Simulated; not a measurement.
## Single-point calculation of Li3Pt

Li3Pt (I4/mmm, 4 atoms in the cell), computed with DFT PBEsol, scalar-relativistic, plane waves, PAW, no spin polarisation.

The structure derives from a Materials Project entry. Figures and captions count atoms from 1; the log counts them from 0 in places.

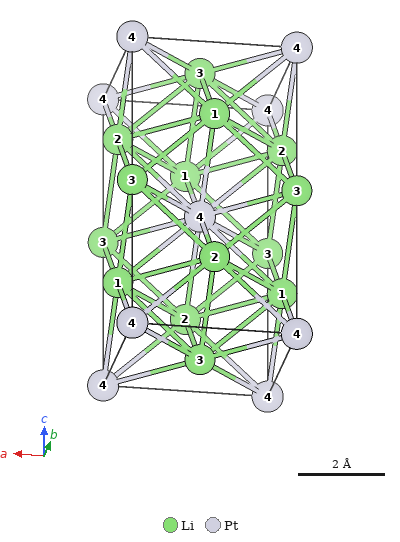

The structure as given in the input (ball-and-stick view of the cell 2 times as large as that of the calculation, set on its symmetry axes, seen at an oblique angle; atoms are numbered from 1 in the order of the input). Near neighbours in the crystal (not all of them lie inside the picture): Li has 8 Li at 2.68 to 2.78 Å and 4 Pt at 2.68 to 2.78 Å; Pt has 12 Li at 2.68 to 2.78 Å.

Input file:
```yaml
crystal:
  lattice:
    - [3.92855, 0.0, 0.0]
    - [0.0, 3.92855, 0.0]
    - [-1.964275, -1.964275, 3.640298]
  atoms:
    - { symbol: Li, position: [0.25, 0.75, 0.5] }
    - { symbol: Li, position: [0.75, 0.25, 0.5] }
    - { symbol: Li, position: [0.5, 0.5, 0.0] }
    - { symbol: Pt, position: [0.0, 0.0, 0.0] }
basis:
  ecutwfc: 420
  fft_grid_basis: typed
kpoints:
  mp_grid: { grid: [10, 10, 10] }
hamiltonian:
  xc: pbesol
  pseudopotentials: { kind: paw }
scf:
  occupations: { method: gaussian, width: 0.05 }
output:
  forces: true
  stress: true
  eigenvalues: true
  bader: true
  write_density: true
  volumetric_format: npy
```

Machine: 1 thread of Arm Neoverse N1, 98 GiB of memory available, shared host.

Run as:
```bash
dft run input.yaml --threads 1 --pin off --max-ram 2560MiB --backend cpu --events-out ev --progress --plain --runs-dir out
```

The program's output:
```
Engine: dft, aarch64-unknown-linux-gnu
Pseudopotentials: kind: paw
Pseudopotential: Li, paw, valence charge 3, recommended cutoff 420 eV (normal), Li.paw
Pseudopotential: Pt, paw, valence charge 18, recommended cutoff 420 eV (normal), Pt.paw
Functional definition: PBEsol
  exchange = pbesol_x
  correlation = pbesol_c
Crystal: 4 atoms, lattice volume = 56.183 Å³
Basis set: ecut = 420 eV, 1081 PW (Γ), exchange–correlation on 54×54×64 points (8 copies of the dense FFT grid, shifted against one another)
Bands: 18, of which v1, the nominal top of the filled ones, is band 14 counted from 1 (13 counted from 0)
Symmetry: 16 space group operations
Space group: I4/mmm (ITA 139), of the structure as read, at distance tolerance 3.8e-5 Å
k-points: 102 of 1000
Non-local potential: Li, projectors of the file, l = 0: 3, l = 1: 2, l = 2: 1
Non-local potential: Pt, projectors of the file, l = 0: 3, l = 1: 2, l = 2: 2, l = 3: 1
PAW form: soft (Blöchl's): semilocal exchange-correlation on the pseudo side does not see the compensation charge
PAW frozen core: Pt, regenerated for the run's functional, and the local potential with it (the file was generated under x = pbe(κ = 0.804, μ = 0.2195149727645171), c = pbe(β = 0.06672455060314922))
PAW one-centre angular grid: Li, 110 points (default); XC on 64 Gauss nodes
PAW one-centre angular grid: Pt, 590 points (default); XC on 64 Gauss nodes
Initial density: superposition of atomic densities (neutral atoms: chi_scale 0, normalization atom), corrected by the library's trained network
Initial wavefunctions: pseudopotential atomic-orbital guess
Functional: x = pbesol(κ = 0.804, μ = 0.12345679012345678), c = pbesol(β = 0.046)
SCF iter   1: F=—  HF=-12994.199614 eV  |F-HF|=—  |Δ(HF+E_count)|=         —  Δρ=2.95e-3  dr2=2.14e-3  ethr=1.77e-3  ⟨swp⟩=3.8  Hψ=7492  notcnv=0
preconditioner: auto → Kerker (q_TF=auto, 2.415 Å⁻¹)  [metal: Δε(μ)=0.012 eV  Ē_g=6.642 eV  σ=0.050 eV  W_gap=0.14  n_scr=14 (ndim 8)  ℏωp=17.9 eV  f_vac=0.000  D(μ)=1.81/eV (n_scr^D=14)]
SCF iter   2: F=—  HF=-12994.198253 eV  |F-HF|=—  |Δ(HF+E_count)|=   1.36e-3  Δρ=1.49e-3  dr2=6.02e-4  ethr=7.93e-6  ⟨swp⟩=2.1  Hψ=3638  notcnv=0  defer=1
SCF iter   3: F=—  HF=-12994.197826 eV  |F-HF|=—  |Δ(HF+E_count)|=   4.27e-4  Δρ=4.17e-4  dr2=1.20e-4  ethr=2.23e-6  ⟨swp⟩=2.0  Hψ=2393  notcnv=0  defer=1
SCF iter   4: F=—  HF=-12994.197807 eV  |F-HF|=—  |Δ(HF+E_count)|=   1.85e-5  Δρ=1.85e-4  dr2=3.52e-5  ethr=4.46e-7  ⟨swp⟩=2.3  Hψ=2480  notcnv=0  defer=1
SCF iter   5: F=—  HF=-12994.197792 eV  |F-HF|=—  |Δ(HF+E_count)|=   1.48e-5  Δρ=4.57e-5  dr2=2.01e-6  ethr=1.30e-7  ⟨swp⟩=1.6  Hψ=1882  notcnv=0  defer=1
SCF iter   6: F=-12994.197792 eV  HF=-12994.197792 eV  |F-HF|=4.93e-8  |Δ(HF+E_count)|=   5.10e-7  Δρ=1.06e-5  dr2=9.32e-8  ethr=3.70e-10  ⟨swp⟩=4.3  Hψ=7357  notcnv=0
SCF 1 converged in 6 iterations: F = -12994.197792 eV  dr2 = 9.32e-8
  greatest PAW one-centre occupation: 1.000 electrons in one spin orbital (limit 2), on the Pt atom at site 3 (counted from 0), in its partial waves of l = 0
SCF converged after 6 iterations
Free energy (F): -12994.197792 eV
Harris-Foulkes:  -12994.197792 eV  (|F-HF|=4.93e-8)
Internal energy: -12994.195502 eV  (E = F + TS)
E sigma→0 (E₀):  -12994.196647 eV
Entropy (-TS):   -0.002290 eV (-0.572 meV/atom)
Fermi energy:    7.422971 eV
--- Per-component energies (eV) ---
  E_band       = -603.105909
  E_kinetic    = 707.413476
  E_local      = -2927.056639  (includes V_loc(G=0)·N_el)
  E_nonlocal   = 104.923837
  E_hartree    = 1091.877974
  E_xc         = -292.088322
  E_vxc        = -343.534330  (∫ρ·V_xc dr)
  E_paw        = -9376.364378  (= ΣΔE_a)
  E_vpaw       = -328.617977  (= ΣTr[D̂ρ^β])
  E_aug_tail   = 0.000235  (compensation charges beyond the density's cutoff)
  E_ewald      = -2303.188666
  E_core_change = 0.286981  (= ΣΔE_core)
  E_smearing   = -0.002290  (= −TS)
  E_closure    = 0.000000  (closes the sum)
  Σ components = -12994.197792   (vs F -12994.197792, Δ=0.00e0)
--- Forces (eV/Å), atoms counted from 1 ---
  atom   1  Li     0.00000000     0.00000000     0.00000000
  atom   2  Li     0.00000000     0.00000000    -0.00000000
  atom   3  Li     0.00000000     0.00000000     0.00000000
  atom   4  Pt    -0.00000000    -0.00000000     0.00000000
  max |Σ_I F_I| component: 4.16e-17 eV/Å
--- Stress (GPa, compression-positive) ---
       -1.455799       0.000000       0.000000
        0.000000      -1.455799       0.000000
        0.000000       0.000000      -1.979054
  P = ⅓ Tr σ = -1.6302 GPa (-16.302 kbar)
--- Band table (eV; the first three rows and the last of 102) ---
  k-point 0: bands = ["-89.9204", "-44.1367", "-44.1125", "-44.1125", "-37.5596", "-37.2963", "-37.2618", "1.9749", "4.6339", "4.9812", "4.9812", "5.1161", "5.6421", "10.7014", "12.4936", "12.4936", "13.3390", "14.2701"]
  k-point 1: bands = ["-89.9204", "-44.1368", "-44.1125", "-44.1125", "-37.5591", "-37.2966", "-37.2619", "2.0591", "4.6452", "5.0260", "5.0260", "5.0728", "5.6493", "10.2638", "11.9148", "11.9148", "13.1271", "14.8813"]
  k-point 2: bands = ["-89.9204", "-44.1372", "-44.1126", "-44.1126", "-37.5576", "-37.2974", "-37.2621", "2.3001", "4.6749", "4.9823", "5.1527", "5.1527", "5.6681", "9.1288", "10.9812", "10.9812", "13.2420", "15.9303"]
  k-point 101: bands = ["-89.9203", "-44.1366", "-44.1157", "-44.1155", "-37.5530", "-37.2809", "-37.2809", "4.3280", "4.7225", "4.9558", "5.0787", "6.0393", "6.4926", "7.4216", "7.5939", "8.4425", "12.0146", "15.4289"]
--- Bader charges: 4 sites ---
  site symbol  charge [e]  shift [e]
     0     Li      0.8217     0.0010
     1     Li      0.8217     0.0010
     2     Li      0.8276     0.0006
     3     Pt     -2.4709     0.0026
  estimated error of the sums over rays = 3.0e-4 e
```

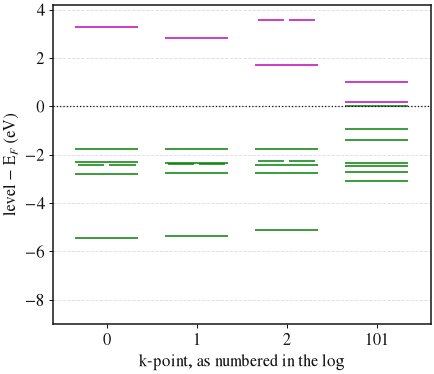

Kohn–Sham levels near the Fermi level (dotted) at the few k-points that the log prints; levels within 0.02 eV of each other stand side by side. The system is metallic on the full mesh.

Results in brief:

- outcome: converged
- space group (tolerance 0.01 Å): I4/mmm (139)
- electrons treated: 27
- free energy: −12994.1978 eV
- Fermi energy: 7.423 eV
- gap on the k-point mesh: none (metallic)
- pressure: −1.63 GPa
- largest force (length of the vector): under 0.001 eV/Å
- wall time: 37 s
- peak memory: 0.36 GiB

Spin–orbit coupling is left out, which matters for Pt.
